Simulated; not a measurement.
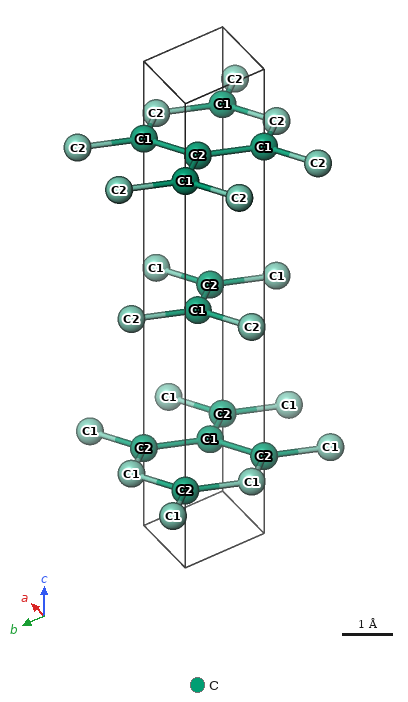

Figure 1. The input geometry (ball-and-stick view of the cell 3 times as large as that of the calculation, set on its symmetry axes, seen at an oblique angle; neighbours outside the cell are drawn fainter; atoms are numbered from 1 in the order of the input). Near neighbours in the crystal (not all of them lie inside the picture): C has 3 C at 1.42 Å.

# Field-gradient calculation, with input and output: C

System: C (R-3m, 2 atoms in the cell).
Method: DFT, PBE, plane waves, PAW, no spin polarisation.

Figures and captions count atoms from 1; the log counts them from 0 in places.

## Output
```
basis.fft_grid_basis auto: the FFT boxes are laid along the combinations [[1, 0, -1], [0, 1, -1], [0, 0, 1]] of the cell's own vectors, 2.456, 2.456 and 3.635 Å long. The dense box has 18×18×25 points. Along the cell's own vectors, as sized, it would have 25×25×25, 1.93 times as many. Of the 12 symmetry operations that the crystal satisfies within crystal.symmetry.tolerance (time reversal apart; of a slab, those that keep its plane) the dense box along the cell's own vectors carries 12, and the one as laid loses 8 of those. basis.fft_grid_basis: typed keeps the cell's own vectors: state it where this run's energies or levels are differenced outside the engine with another run's, or held beside a run that keeps those vectors.
Engine: dft, x86_64-unknown-linux-gnu
Pseudopotentials: kind: paw
Pseudopotential: C, paw, valence charge 4, recommended cutoff 420 eV (normal), C.paw
Functional definition: PBE
  parameter kappa = 0.804
  parameter beta = 0.06672455060314922
  exchange = pbe_x(kappa = kappa, mu = beta*pi^2/3)
  correlation = pbe_c(beta = beta)
Crystal: 2 atoms, lattice volume = 17.485 Å³
Basis set: ecut = 420 eV, 329 PW (Γ), FFT grids on a1−a3, a2−a3, a3, exchange–correlation on 36×36×50 points (8 copies of the dense FFT grid, shifted against one another)
Bands: 8, of which v1, the nominal top of the filled ones, is band 4 counted from 1 (3 counted from 0)
Symmetry: 12 space group operations
Space group: R-3m (ITA 166), of the structure as read, at distance tolerance 2.6e-5 Å
k-points: 116 of 1000
Non-local potential: C, projectors of the file, l = 0: 2, l = 1: 2, l = 2: 1
PAW form: soft (Blöchl's): semilocal exchange-correlation on the pseudo side does not see the compensation charge
PAW one-centre angular grid: C, 110 points (default); XC on 64 Gauss nodes
Initial density: superposition of atomic densities (neutral atoms: chi_scale 0, normalization atom), corrected by the library's trained network
Initial wavefunctions: pseudopotential atomic-orbital guess
Functional: x = pbe(κ = 0.804, μ = 0.2195149727645171), c = pbe(β = 0.06672455060314922)
SCF iter   1: F=—  HF=-501.856403 eV  |F-HF|=—  |Δ(HF+E_count)|=         —  Δρ=2.29e-3  dr2=7.18e-4  ethr=1.77e-3  ⟨swp⟩=4.3  Hψ=6073  notcnv=0
preconditioner: auto → none  [insulator: Δε(μ)=1.199 eV  Ē_g=18.543 eV  σ=0.050 eV  W_gap=1.00  n_scr=2 (ndim 8)  ℏωp=25.1 eV  f_vac=0.001  D(μ)=0.00/eV (n_scr^D=0)  ε∞_Penn≈2.8]
SCF iter   2: F=—  HF=-501.856901 eV  |F-HF|=—  |Δ(HF+E_count)|=   4.98e-4  Δρ=1.20e-3  dr2=1.93e-4  ethr=8.98e-6  ⟨swp⟩=2.8  Hψ=2332  notcnv=0
SCF iter   3: F=—  HF=-501.856989 eV  |F-HF|=—  |Δ(HF+E_count)|=   8.82e-5  Δρ=2.73e-4  dr2=9.92e-6  ethr=2.41e-6  ⟨swp⟩=2.0  Hψ=1349  notcnv=0
SCF iter   4: F=—  HF=-501.856991 eV  |F-HF|=—  |Δ(HF+E_count)|=   2.34e-6  Δρ=8.77e-5  dr2=6.14e-7  ethr=1.24e-7  ⟨swp⟩=2.2  Hψ=1366  notcnv=0
iter 5 did not close the SCF: its close was put off for the readings that it lacked (scf_convergence_deferred on its scf_iter line)
SCF iter   5: F=-501.856991 eV  HF=-501.856991 eV  |F-HF|=1.33e-10  |Δ(HF+E_count)|=   1.85e-7  Δρ=5.67e-6  dr2=3.40e-9  ethr=7.67e-9  ⟨swp⟩=2.5  Hψ=1348  notcnv=0
SCF iter   6: F=-501.856991 eV  HF=-501.856991 eV  |F-HF|=3.62e-11  |Δ(HF+E_count)|=  7.89e-10  Δρ=5.75e-7  dr2=1.85e-11  ethr=4.25e-11  ⟨swp⟩=2.2  Hψ=3060  notcnv=0
SCF 1 converged in 6 iterations: F = -501.856991 eV  dr2 = 1.85e-11
  greatest PAW one-centre occupation: 0.675 electrons in one spin orbital (limit 2), on the C atom at site 1 (counted from 0), in its partial waves of l = 0
```

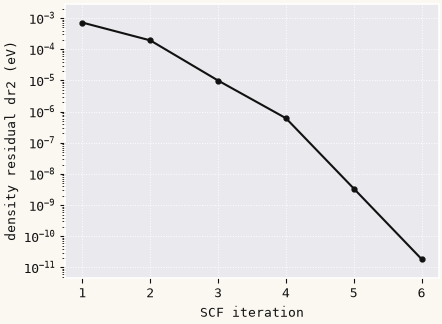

Figure 2. Convergence of the self-consistent field: density residual dr2 against the SCF iteration. The residual falls at every step.

```
SCF converged after 6 iterations
Free energy (F): -501.856991 eV
Harris-Foulkes:  -501.856991 eV  (|F-HF|=3.62e-11)
Internal energy: -501.856991 eV  (E = F + TS)
E sigma→0 (E₀):  -501.856991 eV
Entropy (-TS):   -0.000000 eV (-0.000 meV/atom)
Fermi energy:    7.193802 eV
--- Per-component energies (eV) ---
  E_band       = -16.603252
  E_kinetic    = 182.552915
  E_local      = -305.782381  (includes V_loc(G=0)·N_el)
  E_nonlocal   = 54.773259
  E_hartree    = 92.345756
  E_xc         = -96.218363
  E_vxc        = -119.150433  (∫ρ·V_xc dr)
  E_paw        = -198.754495  (= ΣΔE_a)
  E_vpaw       = -13.688153  (= ΣTr[D̂ρ^β])
  E_aug_tail   = 0.000016  (compensation charges beyond the density's cutoff)
  E_ewald      = -230.773699
  E_smearing   = -0.000000  (= −TS)
  E_closure    = 0.000000  (closes the sum)
  Σ components = -501.856991   (vs F -501.856991, Δ=0.00e0)
--- Forces (eV/Å), atoms counted from 1 ---
  atom   1  C     -0.00000000    -0.00000000    -0.00353258
  atom   2  C      0.00000000     0.00000000     0.00353258
  max |Σ_I F_I| component: 1.30e-18 eV/Å
--- Stress (GPa, compression-positive) ---
        4.855545      -0.000000      -0.000000
       -0.000000       4.855545       0.000000
       -0.000000       0.000000       3.843372
  P = ⅓ Tr σ = 4.5182 GPa (45.182 kbar)
--- PAW observables at the nuclei: V_zz in 10²¹ V/m², potentials from the cell's mean, atoms counted from 1 ---
  atom   1  C  V_zz =    +2.360086   η = 0.0000   by run symmetry: allowed
            electrostatic potential = -412.971127 V   contact ρ = 867.087654 e/Å³
  atom   2  C  V_zz =    +2.360086   η = 0.0000   by run symmetry: allowed
            electrostatic potential = -412.971127 V   contact ρ = 867.087654 e/Å³
--- Band table (eV; the first three rows and the last of 116) ---
  k-point 0: bands = ["-12.6505", "0.4757", "4.0945", "4.0945", "11.3566", "15.5568", "15.5568", "18.5642"]
  k-point 1: bands = ["-12.4076", "0.7224", "3.1724", "3.6180", "11.7012", "15.6579", "16.5489", "17.7376"]
  k-point 2: bands = ["-11.6833", "0.9742", "1.4550", "2.5944", "12.7245", "15.4937", "15.7339", "19.0737"]
  k-point 115: bands = ["-12.3463", "-1.5071", "4.0768", "4.0768", "15.5052", "15.5052", "17.6734", "18.7817"]
--- Löwdin populations: 2 sites ---
  site symbol       q [e]
     0      C      3.9654
     1      C      3.9654
  spilling = 0.008639 (of n_electrons = 8.000000)
```

## File populations.tsv
```
# site	symbol	l	j	q
# orbitals = lowdin
# n_electrons = 8.000000
# spilling = 0.008639
0	C	0_2S	-	0.904471
0	C	1_2P	-	3.060975
1	C	0_2S	-	0.904471
1	C	1_2P	-	3.060975
```

The run was set up as follows.

## Input
```yaml
crystal:
  lattice:
    - [1.2280287114, 0.7090027071, 3.3470114498]
    - [-1.2280287114, 0.7090027071, 3.3470114498]
    - [0.0, -1.4180054142, 3.3470114498]
  atoms:
    - { symbol: C, position: [0.8333775612, 0.8333775612, 0.8333775612] }
    - { symbol: C, position: [0.1666224388, 0.1666224388, 0.1666224388] }
kpoints:
  mp_grid: { grid: [10, 10, 10] }
scf:
  occupations: { method: fermi_dirac, width: 0.05 }
hamiltonian:
  xc: pbe
  pseudopotentials: { kind: paw }
output:
  forces: true
  stress: true
  populations: true
  efg: { contact_densities: true }
```

Command:
```bash
dft run input.yaml --threads 1 --pin off --max-ram 2560MiB --backend cpu --events-out ev --progress --plain --runs-dir out
```

## Results in brief

| quantity | value |
| --- | --- |
| outcome | converged |
| space group (tolerance 0.01 Å) | R-3m (166) |
| electrons treated | 8 |
| free energy | −501.8570 eV |
| Fermi energy | 7.194 eV |
| pressure | 4.52 GPa |
| field gradient V_zz (10²¹ V/m²) | C 2.36, C 2.36 |
| largest force (length of the vector) | 0.004 eV/Å |
| hardware | 1 thread of Intel Xeon (Sapphire Rapids), 256 GiB of memory available, shared host |
| wall time | 1.6 s |
| peak memory | 0.43 GiB |

Settings chosen away from the usual ones: kpoints.mp_grid.grid = [10, 10, 10]. These settings are looser than, or depart from, a standard set-up, so the numbers are not reference values for this system.
